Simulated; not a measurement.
Ba6Al5Si6H6 (cell charge −3, with a compensating background) (cell with a defect)

The calculation's input:

```
crystal:
  lattice:
    - [6.4488449253, -3.7232423536, 0.0]
    - [0.0, 7.4464847071, 0.0]
    - [0.0, 0.0, 10.1480532282]
  atoms:
    - { symbol: Ba, position: [0.6666666667, 0.3333333333, 0.00242659] }
    - { symbol: Ba, position: [0.6666666667, 0.3333333333, 0.50242659] }
    - { symbol: Ba, position: [0.3333333333, 0.6666666667, 0.00242659] }
    - { symbol: Ba, position: [0.3333333333, 0.6666666667, 0.50242659] }
    - { symbol: Ba, position: [0.0, 0.0, 0.00242659] }
    - { symbol: Ba, position: [0.0, 0.0, 0.50242659] }
    - { symbol: Al, position: [0.3333333333, 0.3333333333, 0.7344762402] }
    - { symbol: Al, position: [0.3333333333, 0.3333333333, 0.2344762402] }
    - { symbol: Al, position: [0.0, 0.6666666667, 0.7344762402] }
    - { symbol: Al, position: [0.6666666667, 1.0, 0.2344762402] }
    - { symbol: Al, position: [0.6666666667, 1.0, 0.7344762402] }
    - { symbol: Si, position: [1.0, 0.3333333333, 0.2722196648] }
    - { symbol: Si, position: [1.0, 0.3333333333, 0.7722196648] }
    - { symbol: Si, position: [0.6666666667, 0.6666666667, 0.2722196648] }
    - { symbol: Si, position: [0.6666666667, 0.6666666667, 0.7722196648] }
    - { symbol: Si, position: [0.3333333333, 0.0, 0.2722196648] }
    - { symbol: Si, position: [0.3333333333, 0.0, 0.7722196648] }
    - { symbol: H, position: [0.3333333333, 0.3333333333, 0.0623280049] }
    - { symbol: H, position: [0.3333333333, 0.3333333333, 0.5623280049] }
    - { symbol: H, position: [0.0, 0.6666666667, 0.0623280049] }
    - { symbol: H, position: [0.0, 0.6666666667, 0.5623280049] }
    - { symbol: H, position: [0.6666666667, 1.0, 0.0623280049] }
    - { symbol: H, position: [0.6666666667, 1.0, 0.5623280049] }
total_charge: -3
basis:
  ecutwfc: 420
kpoints:
  mp_grid: { grid: [3, 3, 2] }
hamiltonian:
  xc: pbesol
scf:
  occupations: { method: gaussian, width: 0.05 }
output:
  forces: true
  stress: true
  eigenvalues: true
  write_density: true
  write_potential: true
  elf: true
  volumetric_format: npy
relax:
  adjacent_minimum: "off"
  f_tol: 0.02
  max_steps: 50
```

Command:

```sh
dft run input.yaml --threads 4 --pin off --max-ram 9216MiB --backend cpu --events-out ev --progress --plain --runs-dir out
```

The fields are those of the relaxed geometry.

Computed pressure about −5 GPa in this cell.

Level of theory: DFT PBEsol, scalar-relativistic, plane waves, PAW.

Core electrons are frozen (PAW), and the valence fields are smoothed inside the atomic spheres.

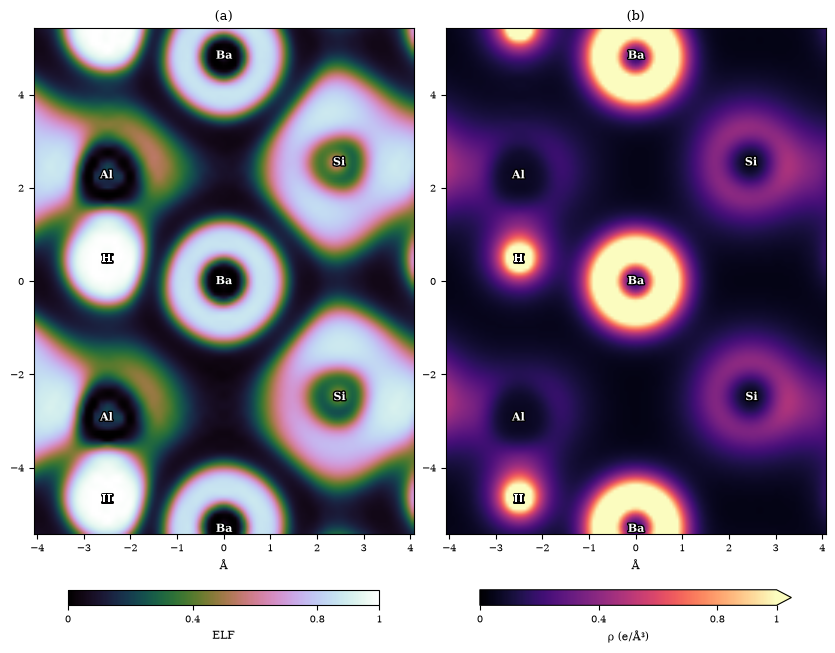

Figure 1. (a) ELF; (b) valence charge density (pseudo) on the (100) plane of the calculation cell.

> What does the map show?

The section cuts through Ba, Al, Si and H sites. Al–H (1.76 Å): ρ at the midpoint is about 0.34 e/Å³; the ELF climbs to about 1 towards the hydrogen. Ba–H (2.56 Å): ρ at the midpoint is about 0.3 e/Å³; the ELF climbs to about 1 towards the hydrogen. Ba–Si (3.36 Å): the density is about 0.14 e/Å³ at the midpoint; the ELF peaks at about 0.80 in the valence shell of Si, 1.0 Å from its nucleus, and drops to about 0.15 between the two atoms. Between the atoms the lowest density in this plane is 0.04 e/Å³. The features right at Ba lie inside the PAW spheres, where the map follows smoothed inner orbitals and isn't to be read closely.

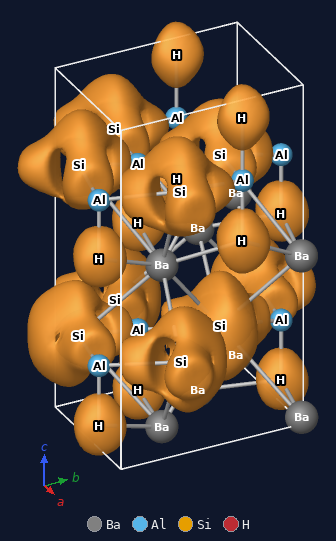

Figure 2. Isosurface of the electron localisation function at 0.75 (orange), seen slightly off an axis. Only the valence region is drawn (cores and ρ < 0.01 e/Å³ removed). Sticks mark near contacts.

> Identify the bonds, lone pairs and shells in this picture.

The surface consists of six regions around hydrogen nuclei and six regions on Si in which the atom's valence shell and bonds are merged, counted in one cell of 23 atoms. Regions shared between cells count once. Profiles from the grid: Al–Si (2.48 Å): the ELF peaks at about 0.90 between the atoms.

> Does the calculation make it a metal, or give it a gap?

It is gapped, with a Kohn–Sham gap of 0.31 eV on the k-point mesh, an upper bound to the gap of this method.

Run time: the PBEsol relaxation behind this (23 atoms in its input) took 86 s on 4 threads (processor not recorded). The program was a development build.
